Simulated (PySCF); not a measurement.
**Magnesium diatomic (Mg2): geometry, NMR shifts, spin-spin couplings, electronic excitations and core binding energies**

Aim: predict the NMR shifts, spin-spin couplings, electronic excitations and core binding energies of Magnesium diatomic (Mg2) (`[Mg][Mg]`).

Programs: PySCF 2.14.0, with density-fitted response routines of our own. Each step states its level of theory. These are calculated values for one molecule in the gas phase, unless marked as measured. Atoms count from 0, in the outputs and in this text.

**Measured values to compare with.**

From NIST CCCBDB Release 22 (SRD 101), experimental dipoles, for the gas: dipole moment 0 D.

How close the calculation comes is told below.

**1. The starting structure**

2 atoms, charge 0, multiplicity 1; geometry from: GFN2-xTB. The atoms were then displaced at random by about 0.03 Å, so the start is not that level's minimum.

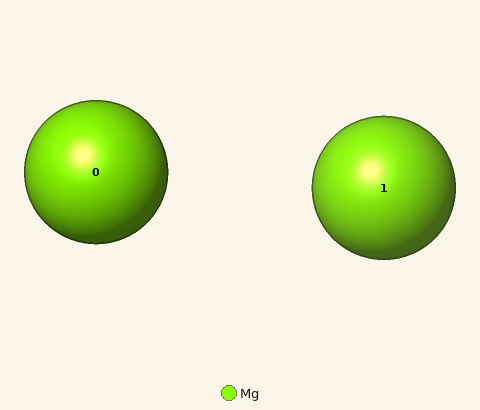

As it starts; magnesium green, atoms numbered.

**2. Geometry optimisation at PBE0-D3(BJ)/def2-SVP**

What the job is given:

```
{"job": {"xc": "PBE0", "basis": "def2-SVP", "d3": "d3bj", "grid": 1, "shake": 0.03, "kind": "geom"}, "charge": 0, "multiplicity": 1}
Mg     1.597740    -0.083330     0.007910
Mg    -1.548020    -0.004390    -0.030130
```

On the command line:

```bash
> OMP_NUM_THREADS=1 python probes_run.py task.json out
```

This one command runs all jobs of the session in turn.

The program printed:

```text
step   0  E = -399.78371579  max force = 0.007562
step   1  E = -399.78528016  max force = 0.004974
step   2  E = -399.78661663  max force = 0.000617
step   3  E = -399.78664138  max force = 0.000159
step   4  E = -399.78664283  max force = 0.000015
optimisation converged
```

Wall time 1.1 s (1 thread of Arm Neoverse V2, shared host).

The steps of the relaxation:

```
step  energy from step 0 (eV)  largest force component (eV/Å)
   0                   0.0000                          0.3889
   1                  -0.0426                          0.2558
   2                  -0.0789                          0.0317
   3                  -0.0796                          0.0082
   4                  -0.0796                          0.0008
```

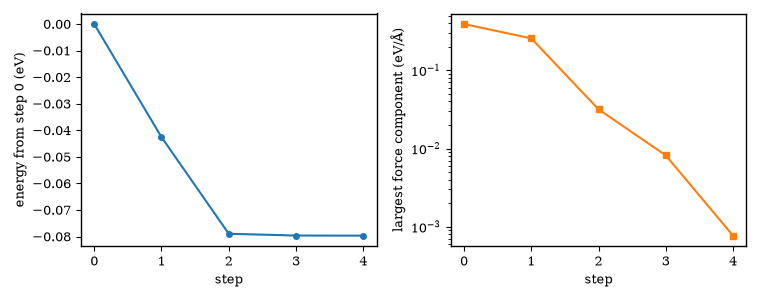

Energy and largest force along the relaxation.

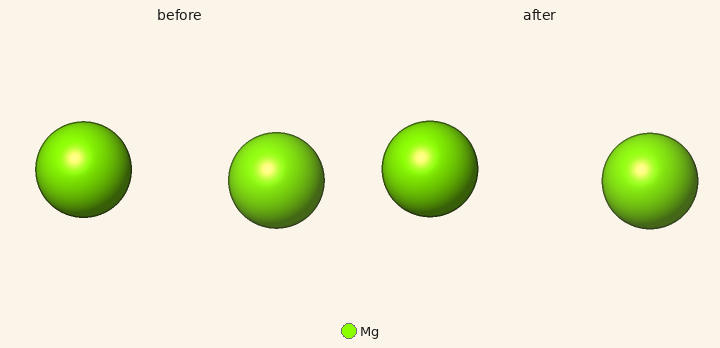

Before and after, at one scale.

The bond:

| bond | before (Å) | after (Å) | change (Å) |
| --- | --- | --- | --- |
| Mg0–Mg1 | 3.147 | 3.590 | +0.443 |

The end geometry stands in the next job.

```
                         at the end point         value
  point group (found at 0.08 Å tolerance)         Dinfh
rotational constants (GHz, main isotopes)  3.269, 3.269
                        dipole moment (D)          0.00
```

**3. Nuclear shieldings: PBE0/pcSseg-1**

What the job is given:

```
{"job": {"kind": "nmr", "xc": "PBE0", "basis": "pcSseg-1"}, "charge": 0, "multiplicity": 1}
Mg     1.819230    -0.090920     0.011782
Mg    -1.769510     0.003200    -0.034002
```

Method: GIAO PBE0/pcSseg-1 NMR shielding, non-relativistic, gas phase.

The program printed:

```text
coarse grid: 3248 points
cycle   1  E = -399.8947459680  dE =  7.153e-03  |g| = 5.079e-02  |ddm| = 7.275e-01
cycle   2  E = -399.8950566364  dE = -3.107e-04  |g| = 3.036e-02  |ddm| = 8.993e-02
cycle   3  E = -399.8951673447  dE = -1.107e-04  |g| = 5.983e-04  |ddm| = 3.590e-02
cycle   4  E = -399.8951679152  dE = -5.705e-07  |g| = 1.191e-04  |ddm| = 4.910e-03
final grid: 23064 points
cycle   5  E = -399.9088957622  dE = -1.585e-06  |g| = 2.112e-03  |ddm| = 1.999e-03
cycle   6  E = -399.9088959771  dE = -2.149e-07  |g| = 1.161e-03  |ddm| = 1.469e-03
cycle   7  E = -399.9088960770  dE = -9.992e-08  |g| = 1.049e-05  |ddm| = 6.330e-04
cycle   8  E = -399.9088960771  dE = -2.888e-11  |g| = 1.533e-06  |ddm| = 2.977e-05
converged SCF energy = -399.9088960771

GIAO shielding tensors (ppm)
atom      isotropic    diamagn.    paramagn.     s11        s22        s33       span
  0 Mg     671.137     708.406     -37.269    651.697    651.697    710.016     58.319
  1 Mg     671.137     708.406     -37.269    651.697    651.697    710.016     58.319
```

It took 0.65 s on 1 thread of Arm Neoverse V2, shared host.

No reference compound was run at this level, so shieldings alone are listed. Atoms listed in one row are averaged.

```csv
atoms,σ (ppm)
"Mg0, Mg1",671
```

The run also stored atomic charges by several schemes (e):

```csv
atoms,Mulliken,IAO,Hirshfeld,ESP fit
"Mg0, Mg1",0.00,0.00,0.00,0.00
```

Mayer bond orders: Mg0–Mg1 0.13.

**4. Indirect couplings: B3LYP/pcJ-1**

What the job is given:

```
{"job": {"kind": "j", "xc": "B3LYP", "basis": "pcJ-1"}, "charge": 0, "multiplicity": 1}
Mg     1.819230    -0.090920     0.011782
Mg    -1.769510     0.003200    -0.034002
```

Level: B3LYP/pcJ-1 indirect spin-spin coupling, non-relativistic, gas phase.

The program printed:

```text
coarse grid: 3248 points
cycle   1  E = -395.4571633436  dE = -2.597e+00  |g| = 8.726e-02  |ddm| = 6.124e-01
cycle   2  E = -395.4577075665  dE = -5.442e-04  |g| = 1.346e-02  |ddm| = 1.708e-01
cycle   3  E = -395.4577390608  dE = -3.149e-05  |g| = 1.963e-03  |ddm| = 3.056e-02
cycle   4  E = -395.4577400618  dE = -1.001e-06  |g| = 2.474e-04  |ddm| = 5.823e-03
final grid: 23064 points
cycle   5  E = -395.4636113934  dE = -3.073e-06  |g| = 4.160e-04  |ddm| = 4.218e-03
cycle   6  E = -395.4636114068  dE = -1.333e-08  |g| = 7.718e-05  |ddm| = 7.561e-04
cycle   7  E = -395.4636114113  dE = -4.564e-09  |g| = 3.140e-05  |ddm| = 3.818e-04
cycle   8  E = -395.4636114124  dE = -1.095e-09  |g| = 1.407e-06  |ddm| = 1.227e-04
cycle   9  E = -395.4636114124  dE = -1.705e-12  |g| = 1.024e-07  |ddm| = 3.863e-06
converged SCF energy = -395.4636114124
```

It took 0.15 s on 1 thread of Arm Neoverse V2, shared host.

The total energy is high because this basis is made for couplings, not for energies.

Diagnosis: The molecule has no pair of nuclei on the program's list of magnetic isotopes, so there is nothing to couple.

**5. Ultraviolet spectrum: B3LYP/def2-SVPD**

What the job is given:

```
{"job": {"kind": "uv", "xc": "B3LYP", "basis": "def2-SVPD", "ip": true}, "charge": 0, "multiplicity": 1}
Mg     1.819230    -0.090920     0.011782
Mg    -1.769510     0.003200    -0.034002
```

Method: TDDFT B3LYP/def2-SVPD, vertical, gas phase, core orbitals frozen in the response.

The program printed:

```text
coarse grid: 3248 points
cycle   1  E = -400.0067820270  dE = -2.011e-03  |g| = 2.863e-02  |ddm| = 5.396e-01
cycle   2  E = -400.0070148624  dE = -2.328e-04  |g| = 8.346e-03  |ddm| = 1.006e-01
cycle   3  E = -400.0070547355  dE = -3.987e-05  |g| = 1.706e-03  |ddm| = 3.820e-02
cycle   4  E = -400.0070586230  dE = -3.887e-06  |g| = 2.909e-04  |ddm| = 7.376e-03
final grid: 23064 points
cycle   5  E = -400.0411451299  dE = -3.393e-07  |g| = 2.778e-04  |ddm| = 3.699e-03
cycle   6  E = -400.0411451567  dE = -2.682e-08  |g| = 1.063e-04  |ddm| = 8.504e-04
cycle   7  E = -400.0411451674  dE = -1.062e-08  |g| = 2.327e-05  |ddm| = 4.259e-04
cycle   8  E = -400.0411451680  dE = -6.286e-10  |g| = 1.005e-06  |ddm| = 9.597e-05
converged SCF energy = -400.0411451680

Static polarisability (au): isotropic 160.404, principal 119.450 119.450 242.313

Singlet excitations
state   eV       nm        f      main configurations
  1   2.7683    447.9   0.00000   H->L+2 0.98
  2   2.7683    447.9   0.00000   H->L+1 0.98
  3   3.3432    370.9   1.18604   H->L 0.97
  4   3.6950    335.5   0.06005   H->L+3 0.62, H-1->L+1 0.22, H->L+4 0.11
  5   3.6950    335.5   0.06005   H->L+4 0.62, H-1->L+2 0.22, H->L+3 0.11
  6   4.2154    294.1   0.00000   H-1->L 0.52, H->L+5 0.46
  7   4.6266    268.0   0.89543   H-1->L+1 0.39, H-1->L+2 0.28, H->L+3 0.15
  8   4.6266    268.0   0.89543   H-1->L+2 0.39, H-1->L+1 0.28, H->L+4 0.15
  9   4.7099    263.2   0.00000   H->L+5 0.51, H-1->L 0.41
 10   5.0356    246.2   0.00000   H-1->L+4 0.73, H-1->L+3 0.15, H->L+7 0.10

Triplet excitations (Tamm-Dancoff, eV): 1.9190 2.0470 2.0470 2.7603
Vertical ionisation energy (delta-SCF) = 6.4561 eV
Vertical electron affinity (delta-SCF) = 0.0619 eV
```

Run time: 1.2 s. Hardware: 1 thread of Arm Neoverse V2, shared host.

Frontier orbitals and where they lie:

```csv
orbital,eV,atoms
HOMO−3,-50.40,"Mg1 50 %, Mg0 50 %"
HOMO−2,-50.40,"Mg0 50 %, Mg1 50 %"
HOMO−1,-6.05,"Mg1 50 %, Mg0 50 %"
HOMO,-4.68,"Mg0 50 %, Mg1 50 %"
LUMO,-1.41,"Mg1 50 %, Mg0 50 %"
LUMO+1,-1.36,"Mg1 50 %, Mg0 50 %"
LUMO+2,-1.36,"Mg1 50 %, Mg0 50 %"
```

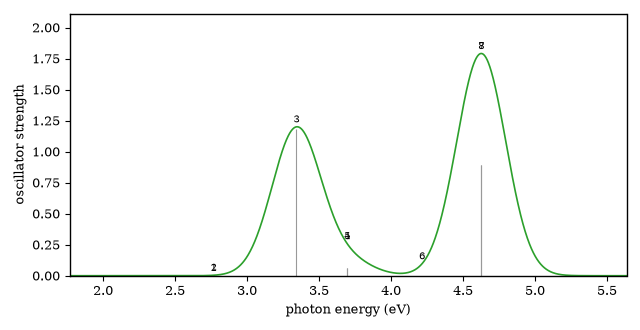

Absorption spectrum from the 10 singlet states computed; above the last one it falls off for lack of states. Lines are broadened to a width of 0.40 eV (Gaussian).

Ground-state properties from the same run:

```
           property  computed  measured
  dipole moment (D)      0.00      0.00
polarisability (Å³)     23.77         –
 HOMO–LUMO gap (eV)      3.26         –
      −ε(HOMO) (eV)      4.68         –
```

Measured: gas; NIST CCCBDB Release 22 (SRD 101), experimental dipoles.

**6. Nuclear shieldings: PBE/pcSseg-2**

What the job is given:

```
{"job": {"kind": "nmr", "xc": "PBE", "basis": "pcSseg-2", "pop": false}, "charge": 0, "multiplicity": 1}
Mg     1.819230    -0.090920     0.011782
Mg    -1.769510     0.003200    -0.034002
```

Method: GIAO PBE/pcSseg-2 NMR shielding, non-relativistic, gas phase.

The program printed:

```text
coarse grid: 3248 points
cycle   1  E = -399.9019180576  dE = -7.895e-03  |g| = 1.287e-01  |ddm| = 6.712e-01
cycle   2  E = -399.9024207877  dE = -5.027e-04  |g| = 1.051e-01  |ddm| = 1.209e-01
cycle   3  E = -399.9031534933  dE = -7.327e-04  |g| = 2.187e-03  |ddm| = 4.813e-02
cycle   4  E = -399.9031539211  dE = -4.278e-07  |g| = 1.332e-04  |ddm| = 2.309e-03
final grid: 23064 points
cycle   5  E = -399.9095502004  dE = -5.044e-06  |g| = 5.815e-03  |ddm| = 4.632e-03
cycle   6  E = -399.9095510108  dE = -8.104e-07  |g| = 4.276e-03  |ddm| = 2.668e-03
cycle   7  E = -399.9095521885  dE = -1.178e-06  |g| = 8.634e-05  |ddm| = 1.723e-03
cycle   8  E = -399.9095521894  dE = -9.525e-10  |g| = 1.012e-05  |ddm| = 1.767e-04
converged SCF energy = -399.9095521894

GIAO shielding tensors (ppm)
atom      isotropic    diamagn.    paramagn.     s11        s22        s33       span
  0 Mg     662.445     708.672     -46.226    638.686    638.686    709.963     71.277
  1 Mg     662.445     708.672     -46.226    638.686    638.686    709.963     71.277
```

It took 0.62 s on 1 thread of Arm Neoverse V2, shared host.

This run: σ Mg0 662 ppm (means over like atoms).

**7. X-ray photoelectron lines: SCAN, X2C**

What the job is given:

```
{"job": {"kind": "xps"}, "charge": 0, "multiplicity": 1}
Mg     1.819230    -0.090920     0.011782
Mg    -1.769510     0.003200    -0.034002
```

With the program's defaults for keys left out, this is: delta-SCF UKS SCAN, pcX-2 on the ionised atom, pcseg-1 elsewhere, spin-free X2C.

The program printed:

```text
ground state, core basis on atom 0 (Mg), 55 functions
  cycle   1  E = -400.69846608  |g| = 6.99e-02
  cycle   2  E = -400.69865365  |g| = 3.79e-02
  cycle   3  E = -400.69875219  |g| = 5.73e-03
  cycle   4  E = -400.69875451  |g| = 7.18e-04
  cycle   5  E = -400.69875492  |g| = 3.28e-04
  E(ground) = -400.71070460 Eh
hole in Mg 1s of atom 0
  cycle   1  E = -351.55405468  |g| = 3.63e+00
  cycle   2  E = -351.85372714  |g| = 1.80e+00
  cycle   3  E = -352.34355013  |g| = 4.05e-01
  cycle   4  E = -352.25668799  |g| = 3.16e-01
  cycle   5  E = -352.53297622  |g| = 8.71e-02
  cycle   6  E = -352.55381419  |g| = 1.31e-02
  cycle   7  E = -352.55387774  |g| = 7.38e-03
  cycle   8  E = -352.55398701  |g| = 4.13e-03
  cycle   9  E = -352.55403810  |g| = 7.02e-04
  cycle  10  E = -352.55404397  |g| = 5.19e-04
  cycle  11  E = -352.55404956  |g| = 4.23e-04
  E(ion) = -352.55846140 Eh   <S^2> = 0.7606   hole on atom = 1.000   binding energy = 1310.289 eV
```

Run time: 0.38 s. Hardware: 1 thread of Arm Neoverse V2, shared host.

Binding energies by hole, beside the orbital energy of the ground state; the difference holds orbital relaxation and, for a density functional, its self-interaction error:

| hole | stands for | ΔSCF (eV) | −ε (eV) | ⟨S²⟩ |
| --- | --- | --- | --- | --- |
| Mg1s on Mg0 | Mg0, Mg1 | 1310.29 | 1270.1 | 0.761 |

Each hole run stands for the others of its class of like atoms.

**8. Run by run: NMR shifts**

Isotropic shieldings (ppm), means over like atoms, with basis size and wall time:

| run | Mg0 | functions | time |
| --- | --- | --- | --- |
| PBE0/pcSseg-1 | 671 | 32 | 0.65 s |
| PBE/pcSseg-2 | 662 | 56 | 0.62 s |

**9. Outcome**

```
                                                            quantity                                            value
                                                         point group                                            Dinfh
                                rotational constants (main isotopes)                                   3.27, 3.27 GHz
shieldings of Mg (PBE0/pcSseg-1, a mean where the table joins atoms)                                    Mg0 671.1 ppm
                                    lowest singlet (B3LYP/def2-SVPD)                      2.77 eV (448 nm), f = 0.000
                            brightest single state of those computed                      state 3, 3.34 eV, f = 1.186
                                                      lowest triplet                                          1.92 eV
                                   vertical ionisation energy (ΔSCF)                                          6.46 eV
                                   vertical electron affinity (ΔSCF)                                          0.06 eV
                                   Mg1s binding energies, SCAN/pcX-2                                   Mg0 1310.29 eV
                                       range of the shielding of Mg0                                   662 to 671 ppm
                                       property runs in this session  5, of which 1 failed and 0 gave unsound results
```

The start was shaken at random, so part of the energy gained undoes that. Relaxing lowered the energy by 0.080 eV in 4 steps; the close pair that moved most is Mg0–Mg1, from 3.147 to 3.590 Å. The first singlet state (HOMO→LUMO+2 0.98) lies at 2.77 eV and is dark; of the 10 states computed, the strongest absorption comes from states 7 to 8 together at 4.63 eV. The lowest triplet lies 0.85 eV below the lowest singlet (triplets in Tamm-Dancoff, singlets in full TDDFT). The orbital energy would give 4.68 eV for ionisation, ΔSCF gives 6.46 eV. The dipole moment, 0.00 D, compares with 0.00 D measured. The shielding of Mg0 (with its like atoms) runs from 662 (PBE/pcSseg-2) to 671 ppm (PBE0/pcSseg-1).
